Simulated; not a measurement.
**B_Be in LiBeBO3 (P-1), charge +1**

Wanted: the geometry of B_Be at charge +1 in LiBeBO3 (P-1), and the states that it brings. We take a cell of 96 host atoms with 1 Be taken out and 1 B put in.

Main program and level: unnamed code; plane-wave PAW DFT, PBEsol and r2SCAN; relaxation and single points of a defect supercell at fixed charge in a uniform background.

**1. The starting structure**

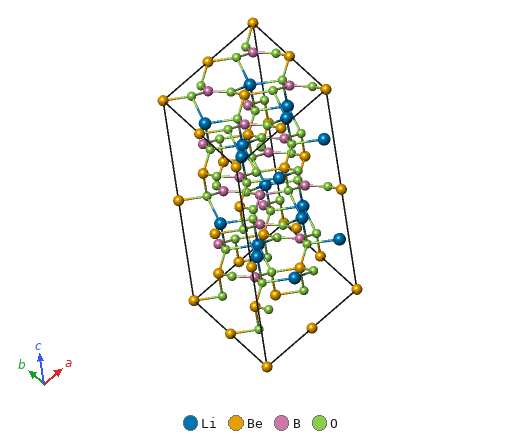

Start, viewed slightly off an axis; lithium blue, beryllium orange, boron pink, oxygen green. Bonds to atoms that aren't drawn are left out. Some periodic images of atoms are drawn too.

The cell holds 96 atoms: 16 Li, 15 Be, 17 B and 48 O. Cell: a = 9.233 Å, b = 9.349 Å, c = 11.702 Å, α = 68.2°, β = 72.1°, γ = 61.1°. It derives from LiBeBO3 (space group P-1). Nearest the centre at fractional (0.679, 0.364, 0.422): B51 at 0.00 Å, O79 at 1.57 Å, O57 at 1.62 Å, O59 at 1.66 Å, O72 at 1.72 Å, Be64 at 2.34 Å, B18 at 2.60 Å, B53 at 2.65 Å. The cell carries charge +1.

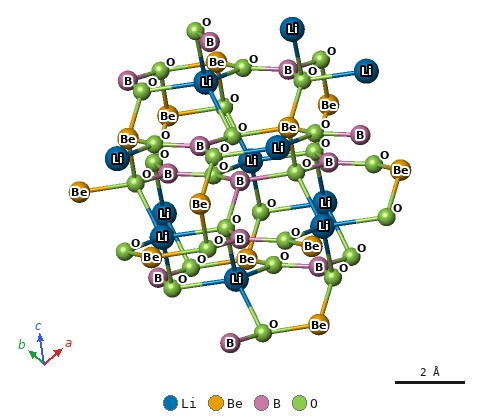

The atoms within 5 Å of the centre.

Screening for the image-charge correction: ε∞ = principal values (2.58, 2.85, 2.88), ε0 = principal values (5.65, 5.83, 6.81), computed on the host (DFPT, PBEsol).

The cell's shortest repeat is 9.2 Å.

**2. Relaxing the atoms, PBEsol**

Each atom starts 0.05 Å or so off its site in a random direction. Forces are taken at one point at (¼, ¼, ¼). The cell holds 1 electron fewer than the neutral one, with a uniform background that keeps it neutral on the whole.

The input, qp1.relax/input.yaml:

```yaml
crystal:
  lattice:
    - [4.61668045, -0.00276014, 0.00357639]
    - [2.2582644, 4.09288163, -0.02612399]
    - [1.79108781, 1.52751063, 5.35662303]
  atoms:
    - { symbol: Li, position: [0.74320248, 0.13002834, 0.66278072] }
    - { symbol: Li, position: [0.25679752, 0.86997166, 0.33721928] }
    - { symbol: Be, position: [0.35708613, 0.72730762, 0.84405118] }
    - { symbol: Be, position: [0.64291387, 0.27269238, 0.15594882] }
    - { symbol: B, position: [0.0697098, 0.40312346, 0.76949273] }
    - { symbol: B, position: [0.9302902, 0.59687654, 0.23050727] }
    - { symbol: O, position: [0.33005692, 0.09934023, 0.76045475] }
    - { symbol: O, position: [0.66994308, 0.90065977, 0.23954525] }
    - { symbol: O, position: [0.1231854, 0.69092262, 0.70788961] }
    - { symbol: O, position: [0.8768146, 0.30907738, 0.29211039] }
    - { symbol: O, position: [0.74216276, 0.42321668, 0.83961375] }
    - { symbol: O, position: [0.25783724, 0.57678332, 0.16038625] }
  supercell: [2, 2, 2]
  defects: [{ substitution: { at: 50, symbol: B } }]
total_charge: 1
basis:
  ecutwfc: 420
  xc_grid: 2
hamiltonian:
  xc: pbesol
  pseudopotentials: { kind: paw, paw: { folder: soft_1 }, xc_functional: pbe }
kpoints:
  mp_grid: { grid: [1, 1, 1], shift: [0.25, 0.25, 0.25] }
scf:
  occupations: { method: fixed }
  max_iter: 100
output:
  forces: true
  charged_corrections:
    epsilon: [[2.82, -0.01, -0.08], [-0.01, 2.88, -0.01], [-0.08, -0.01, 2.61]]
    static_epsilon: [[5.74, -0.09, 0.01], [-0.09, 5.74, 0.04], [0.01, 0.04, 6.81]]
relax:
  f_tol: 0.02
  max_steps: 80
  random_displacement: { amplitude: 0.05, seed: 4169 }
checkpoint:
  write: "../qp1.relax.run"
  compress: false
  write_wavefunctions: true
  write_every: 100000
```

Launch:

```console
$ dft run input.yaml --threads 4 --pin off --max-ram 7536MiB --backend cpu --events-out ev --progress --plain --runs-dir out
```

Numbers of over 12 decimals in the logs are rounded to 6 here.

The log of the run:

```text
[... repeated set-up lines and file paths are left out, and long positions are rounded to six places ...]
Engine: dft, aarch64-unknown-linux-gnu
Pseudopotentials: kind: paw
Pseudopotential: Li, paw, valence charge 3, recommended cutoff 420 eV (normal), soft_1/Li.paw
Pseudopotential: Be, paw, valence charge 2, recommended cutoff 420 eV (normal), soft_1/Be.paw
Pseudopotential: B, paw, valence charge 3, recommended cutoff 420 eV (normal), soft_1/B.paw
Pseudopotential: O, paw, valence charge 6, recommended cutoff 420 eV (normal), soft_1/O.paw
Functional definition: PBEsol
  exchange = pbesol_x
  correlation = pbesol_c
Crystal: 96 atoms, lattice volume = 811.361 Å³
Basis set: ecut = 420 eV, 15875 PW (Γ), exchange–correlation on 128×128×160 points (8 copies of the dense FFT grid, shifted against one another)
Bands: 304, of which v1, the nominal top of the filled ones, is band 208 counted from 1 (207 counted from 0)
Symmetry: 1 space group operations
k-points: 1
Non-local potential: Li, projectors of the file, l = 0: 3, l = 1: 2, l = 2: 1
Non-local potential: Be, projectors of the file, l = 0: 2, l = 1: 2, l = 2: 1
Non-local potential: B, projectors of the file, l = 0: 2, l = 1: 2, l = 2: 1
Non-local potential: O, projectors of the file, l = 0: 2, l = 1: 2, l = 2: 1
PAW form: soft (Blöchl's): semilocal exchange-correlation on the pseudo side does not see the compensation charge
PAW frozen core: Be, regenerated for the run's functional, and the local potential with it (the file was generated under x = pbe(κ = 0.804, μ = 0.219515), c = pbe(β = 0.066725))
PAW frozen core: B, regenerated for the run's functional, and the local potential with it (the file was generated under x = pbe(κ = 0.804, μ = 0.219515), c = pbe(β = 0.066725))
PAW frozen core: O, regenerated for the run's functional, and the local potential with it (the file was generated under x = pbe(κ = 0.804, μ = 0.219515), c = pbe(β = 0.066725))
PAW one-centre angular grid: Li, 110 points (default); XC on 64 Gauss nodes
PAW one-centre angular grid: Be, 110 points (default); XC on 64 Gauss nodes
PAW one-centre angular grid: B, 110 points (default); XC on 64 Gauss nodes
PAW one-centre angular grid: O, 110 points (default); XC on 64 Gauss nodes
Initial density: superposition of atomic densities (chi_scale 0.1, normalization cell, long waves kept (reshape's long-wave potential 0.08 eV rms))
Initial wavefunctions: pseudopotential atomic-orbital guess
Functional: x = pbesol(κ = 0.804, μ = 0.123457), c = pbesol(β = 0.046)
SCF iter   1: F=—  HF=-34270.287041 eV  |F-HF|=—  |Δ(HF+E_count)|=         —  Δρ=1.14e-1  dr2=1.02e2  ethr=3.10e-3  ⟨swp⟩=5.0  Hψ=958  notcnv=0  defer=92
preconditioner: auto → Resta (q_TF=auto, 2.441 Å⁻¹)  ε∞=2.9  [insulator: Δε(μ)=7.297 eV  Ē_g=18.419 eV  n_scr=202 (ndim 8)  ℏωp=25.5 eV  f_vac=0.000  ε∞_Penn≈2.9]
SCF iter   2: F=—  HF=-34244.683280 eV  |F-HF|=—  |Δ(HF+E_count)|=    2.56e1  Δρ=4.49e-2  dr2=1.09e1  ethr=3.10e-3  ⟨swp⟩=3.0  Hψ=510  notcnv=0  defer=94
SCF iter   3: F=—  HF=-34242.687048 eV  |F-HF|=—  |Δ(HF+E_count)|=    2.00e0  Δρ=2.01e-2  dr2=3.15e0  ethr=2.63e-3  ⟨swp⟩=2.0  Hψ=320  notcnv=0  defer=92
SCF iter   4: F=—  HF=-34242.146112 eV  |F-HF|=—  |Δ(HF+E_count)|=   5.41e-1  Δρ=3.60e-3  dr2=8.06e-2  ethr=7.56e-4  ⟨swp⟩=4.0  Hψ=428  notcnv=0  defer=94
SCF iter   5: F=—  HF=-34242.170579 eV  |F-HF|=—  |Δ(HF+E_count)|=   2.45e-2  Δρ=2.21e-3  dr2=2.77e-2  ethr=1.94e-5  ⟨swp⟩=3.0  Hψ=491  notcnv=0  defer=94
SCF iter   6: F=—  HF=-34242.172780 eV  |F-HF|=—  |Δ(HF+E_count)|=   2.20e-3  Δρ=3.46e-4  dr2=8.53e-4  ethr=6.67e-6  ⟨swp⟩=2.0  Hψ=388  notcnv=0  defer=94
SCF iter   7: F=—  HF=-34242.174741 eV  |F-HF|=—  |Δ(HF+E_count)|=   1.96e-3  Δρ=1.57e-4  dr2=1.49e-4  ethr=2.05e-7  ⟨swp⟩=2.0  Hψ=480  notcnv=0  defer=94
SCF iter   8: F=—  HF=-34242.174774 eV  |F-HF|=—  |Δ(HF+E_count)|=   3.32e-5  Δρ=5.51e-5  dr2=1.80e-5  ethr=3.58e-8  ⟨swp⟩=2.0  Hψ=404  notcnv=0  defer=94
SCF iter   9: F=-34242.174784 eV  HF=-34242.174783 eV  |F-HF|=6.87e-7  |Δ(HF+E_count)|=   9.10e-6  Δρ=1.37e-5  dr2=1.24e-6  ethr=2.40e-9  ⟨swp⟩=4.0  Hψ=711  notcnv=0
SCF 1 converged in 9 iterations: F = -34242.174784 eV  dr2 = 1.24e-6
  greatest PAW one-centre occupation: 1.000 electrons in one spin orbital (limit 2), on the Li atom at site 85 (counted from 0), in its partial waves of l = 0
relax step   1: F+E_penalty+E_count = -34242.17478411 eV  Δ(F+E_penalty+E_count) = +0.000e0 eV  max|allowed force component| = 5.240e0 eV/Å  Δτ_max = 0.0000 Å  (9 SCF iters, dr2 threshold 1.00e-5 eV, accepted)
[... the SCF cycles and remarks between the steps are left out from here to the last step ...]
relax step   2: F+E_penalty+E_count = -34244.77159452 eV  Δ(F+E_penalty+E_count) = -2.597e0 eV  max|allowed force component| = 2.223e0 eV/Å  Δτ_max = 0.1103 Å  (6 SCF iters, dr2 threshold 1.00e-4 eV, accepted)
relax step   3: F+E_penalty+E_count = -34245.19749224 eV  Δ(F+E_penalty+E_count) = -4.259e-1 eV  max|allowed force component| = 2.247e0 eV/Å  Δτ_max = 0.2000 Å  (6 SCF iters, dr2 threshold 1.00e-4 eV, accepted)
relax step   4: F+E_penalty+E_count = -34245.83065892 eV  Δ(F+E_penalty+E_count) = -6.332e-1 eV  max|allowed force component| = 6.578e-1 eV/Å  Δτ_max = 0.2000 Å  (6 SCF iters, dr2 threshold 1.00e-4 eV, accepted)
relax step   5: F+E_penalty+E_count = -34245.87509580 eV  Δ(F+E_penalty+E_count) = -4.444e-2 eV  max|allowed force component| = 7.042e-1 eV/Å  Δτ_max = 0.0880 Å  (6 SCF iters, dr2 threshold 3.71e-5 eV, accepted)
relax step   6: F+E_penalty+E_count = -34245.79599301 eV  Δ(F+E_penalty+E_count) = +7.910e-2 eV  max|allowed force component| = 2.605e-1 eV/Å  Δτ_max = 0.2000 Å  (6 SCF iters, dr2 threshold 4.25e-5 eV, rejected (line search))
relax step   7: F+E_penalty+E_count = -34245.95156460 eV  Δ(F+E_penalty+E_count) = -7.647e-2 eV  max|allowed force component| = 6.455e-2 eV/Å  Δτ_max = 0.0634 Å  (9 SCF iters, accepted)
SCF iter   1: F=—  HF=-34245.953804 eV  |F-HF|=—  |Δ(HF+E_count)|=         —  Δρ=1.06e-3  dr2=6.39e-3  ethr=9.80e-6  ⟨swp⟩=5.0  Hψ=582  notcnv=0  defer=94
SCF iter   2: F=—  HF=-34245.952767 eV  |F-HF|=—  |Δ(HF+E_count)|=   1.04e-3  Δρ=5.31e-4  dr2=1.66e-3  ethr=1.54e-6  ⟨swp⟩=3.0  Hψ=516  notcnv=0  defer=94
SCF iter   3: F=—  HF=-34245.952580 eV  |F-HF|=—  |Δ(HF+E_count)|=   1.87e-4  Δρ=1.61e-4  dr2=1.60e-4  ethr=3.98e-7  ⟨swp⟩=2.0  Hψ=420  notcnv=0  defer=89
SCF iter   4: F=—  HF=-34245.952552 eV  |F-HF|=—  |Δ(HF+E_count)|=   2.81e-5  Δρ=4.34e-5  dr2=1.27e-5  ethr=3.84e-8  ⟨swp⟩=2.0  Hψ=401  notcnv=0  defer=87
SCF iter   5: F=—  HF=-34245.953622 eV  |F-HF|=—  |Δ(HF+E_count)|=   1.07e-3  Δρ=1.24e-5  dr2=1.04e-6  ethr=3.04e-9  ⟨swp⟩=2.0  Hψ=424  notcnv=0  defer=87
SCF iter   6: F=—  HF=-34245.953622 eV  |F-HF|=—  |Δ(HF+E_count)|=   1.27e-7  Δρ=6.16e-6  dr2=2.20e-7  ethr=2.49e-10  ⟨swp⟩=2.0  Hψ=420  notcnv=0  defer=87
SCF iter   7: F=-34245.953622 eV  HF=-34245.953622 eV  |F-HF|=4.93e-9  |Δ(HF+E_count)|=   3.88e-8  Δρ=1.39e-6  dr2=1.49e-8  ethr=2.40e-11  ⟨swp⟩=4.0  Hψ=814  notcnv=0
SCF 8 converged in 7 iterations: F = -34245.953622 eV  dr2 = 1.49e-8
relax step   8: F+E_penalty+E_count = -34245.95362183 eV  Δ(F+E_penalty+E_count) = -2.057e-3 eV  max|allowed force component| = 1.850e-2 eV/Å  Δτ_max = 0.0238 Å  (7 SCF iters, accepted)
NSCF: frozen V_eff on 1 k-points
the band table was solved once a step of the walk had ended and its energy, with any forces and stress, was formed, with the checks that follow a solve (1452 applications of the Hamiltonian). They found nothing against the state; [...]
SCF converged after 7 iterations
Free energy (F): -34245.953622 eV
Harris-Foulkes:  -34245.953622 eV  (|F-HF|=4.93e-9)
Internal energy: -34245.953622 eV  (E = F + TS)
E sigma→0 (E₀):  -34245.953622 eV
Fermi energy:    3.390693 eV
--- Per-component energies (eV) ---
  E_band       = -2462.859620
  E_kinetic    = 9590.384444
  E_local      = -21741.413930  (includes V_loc(G=0)·N_el)
  E_nonlocal   = 2438.376116
  E_hartree    = 7605.570565
  E_xc         = -4389.212563
  E_vxc        = -5498.599699  (∫ρ·V_xc dr)
  E_paw        = -10063.790447  (= ΣΔE_a)
  E_vpaw       = -2462.790237  (= ΣTr[D̂ρ^β])
  E_aug_tail   = 0.042427  (compensation charges beyond the density's cutoff)
  E_ewald      = -17687.997108
  E_core_change = 2.086875  (= ΣΔE_core)
  E_smearing   = -0.000000  (= −TS)
  E_closure    = -0.000000  (closes the sum)
  E_deformation_potential = 14.458456  (in the stress; not in F)
  Σ components = -34245.953622   (vs F -34245.953622, Δ=0.00e0)
--- Forces (eV/Å), atoms counted from 1 ---
  atom   1  Li     0.00024897     0.00372064     0.00031779
  atom   2  Li    -0.00206453     0.00001486    -0.00134628
  [... 15 atoms left out ...]
  atom  18  B     -0.00007970    -0.00239483     0.00763489
  [... 6 atoms left out ...]
  atom  25  Li    -0.00247167     0.00052295    -0.00347201
  [... 25 atoms left out ...]
  atom  51  B     -0.01256761    -0.00303014     0.00370467
  [... 1 atom left out ...]
  atom  53  B      0.00003113     0.00443690    -0.00073272
  [... 3 atoms left out ...]
  atom  57  O      0.00711747    -0.00745594    -0.00942700
  [... 1 atom left out ...]
  atom  59  O      0.00026675    -0.00301845    -0.00018514
  [... 4 atoms left out ...]
  atom  64  Be    -0.00202126     0.00761796     0.00613626
  [... 7 atoms left out ...]
  atom  72  O      0.01550866     0.00459900    -0.00035089
  [... 4 atoms left out ...]
  atom  77  B     -0.00477044    -0.00649862     0.00055055
  [... 1 atom left out ...]
  atom  79  O      0.00445786     0.00332604    -0.00620341
  [... 17 atoms left out ...]
  max |Σ_I F_I| component: 3.15e-5 eV/Å
--- Charged-cell corrections in eV (Makov–Payne, q = +1.000 e, ε = [[5.740, -0.090, 0.010], [-0.090, 5.740, 0.040], [0.010, 0.040, 6.810]]) ---
  F (periodic)     = -34245.953622  (uncorrected; the corrections below are reported, never added to it)
  E_corr1          = +0.362486  (monopole, q²α_M/2ε̄L, of the cell on which ε is isotropic)
  F Makov-Payne    = -34245.591136  (F + E_corr1; no measured alignment; for a localised charge, not one spread in a band: unchecked)
  no potential alignment in this run, which stands beside a crystal: run the host's input off dft write-host-input, and read the two finished runs by dft place-levels (neither reads a slab, a wire or a sheet, whose cell leaves a vacuum)
--- Band table (eV) ---
  k-point 0: bands = ["-38.3423", "-38.1686", "-38.1222", "-38.0717", [... 296 left out ...] "17.0534", "17.1449", "17.2277", "17.2789"]
--- Relaxed structure (8 steps of the walk, 7 accepted, 0 SCFs on fresh bases) ---
  F+E_penalty+E_count = -34245.95362183 eV   max|allowed force component| = 1.850e-2 eV/Å
  atoms:
    - { symbol: Li, position: [0.369378, 0.060757, 0.332308] }
    - { symbol: Li, position: [0.127349, 0.438014, 0.166408] }
    [... 15 atoms left out ...]
    - { symbol: B, position: [0.461237, 0.302539, 0.612285] }
    [... 6 atoms left out ...]
    - { symbol: Li, position: [0.368193, 0.569439, 0.327040] }
    [... 25 atoms left out ...]
    - { symbol: B, position: [0.675752, 0.360191, 0.426896] }
    [... 1 atom left out ...]
    - { symbol: B, position: [0.537194, 0.199401, 0.388717] }
    [... 3 atoms left out ...]
    - { symbol: O, position: [0.568339, 0.344385, 0.365468] }
    [... 1 atom left out ...]
    - { symbol: O, position: [0.854939, 0.225615, 0.415793] }
    [... 4 atoms left out ...]
    - { symbol: Be, position: [0.822548, 0.134531, 0.579904] }
    [... 7 atoms left out ...]
    - { symbol: O, position: [0.628884, 0.296772, 0.568559] }
    [... 4 atoms left out ...]
    - { symbol: B, position: [0.534493, 0.691870, 0.388240] }
    [... 1 atom left out ...]
    - { symbol: O, position: [0.665023, 0.531003, 0.387464] }
    [... 17 atoms left out ...]
```

Elapsed: 97 s, on 4 threads of Arm Neoverse V1, shared host; peak memory 1.6 GiB; 6.1 min of CPU time.

Relaxation path:

```csv
step,energy less that of the first step (eV),largest force component (eV/Å)
1,0.0000,5.2396
2,-2.5968,2.2229
3,-3.0227,2.2475
4,-3.6559,0.6578
5,-3.7003,0.7042
6,-3.6212,0.2605
7,-3.7768,0.0645
8,-3.7788,0.0185
```

Relaxation step 6 was tried and not accepted.

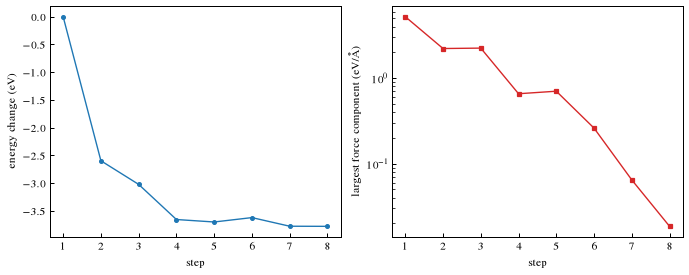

Energy and largest force along the relaxation.

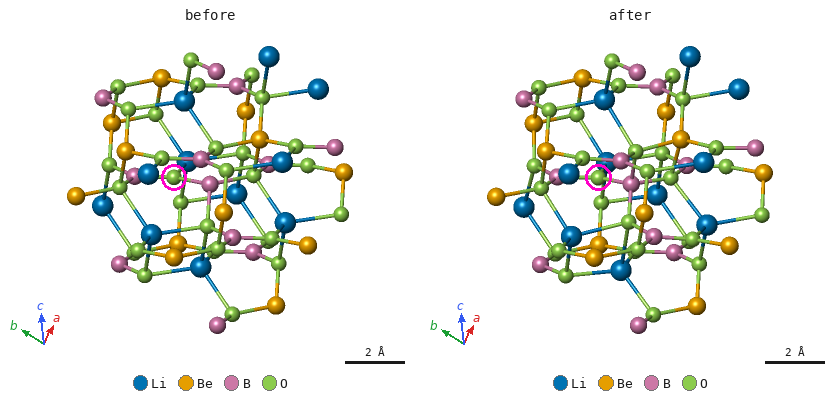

Before and after: the atoms that start within 5 Å of the centre. O79, which moves most, is ringed if it is among them.

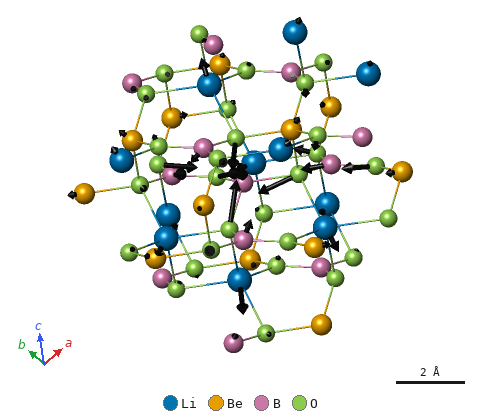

Displacements in the relaxation from the typed sites near the centre, exaggerated, the mean shift taken out; the longest in the cell stands for 0.17 Å.

The atoms that moved most (Å, from the sites as typed, ahead of the random displacement, the mean shift of all atoms taken out):

```csv
atom,dx,dy,dz,length
O79,-0.056,-0.134,0.081,0.167
O57,0.101,0.023,0.126,0.164
O59,-0.098,0.099,-0.041,0.145
O81,0.022,-0.139,0.010,0.141
O72,-0.002,0.029,-0.122,0.126
Li50,0.007,0.009,-0.125,0.125
O7,-0.092,0.064,0.026,0.115
B5,-0.044,0.077,-0.011,0.089
```

The largest force component ends at 0.0185 eV/Å, within the tolerance of 0.02 eV/Å. The energy fell by 3.78 eV, counted from the randomly displaced start.

Neighbours of B51 at the end:

```csv
atom,distance (Å)
O79,1.450
O57,1.476
O59,1.522
O72,1.538
Be64,2.327
B18,2.539
B53,2.608
B77,2.634
```

[end of part 1 of 2]

[Logs are printed without paths, hosts, clocks, repeated set-up lines and the standing remarks that a program may print on its own settings, such as how far it seeks lower states.]

[Hosts, paths, dates, database ids (printed as entryN), source tags and the programs' standing remarks are cut or masked in the printed files.]

[A defect's name tells the site on which it was built; relaxed atoms can leave that site.]

[For some hosts the program warned that the k-mesh of the response run may be too coarse for force constants and the static dielectric constant; such warnings are not shown here.]
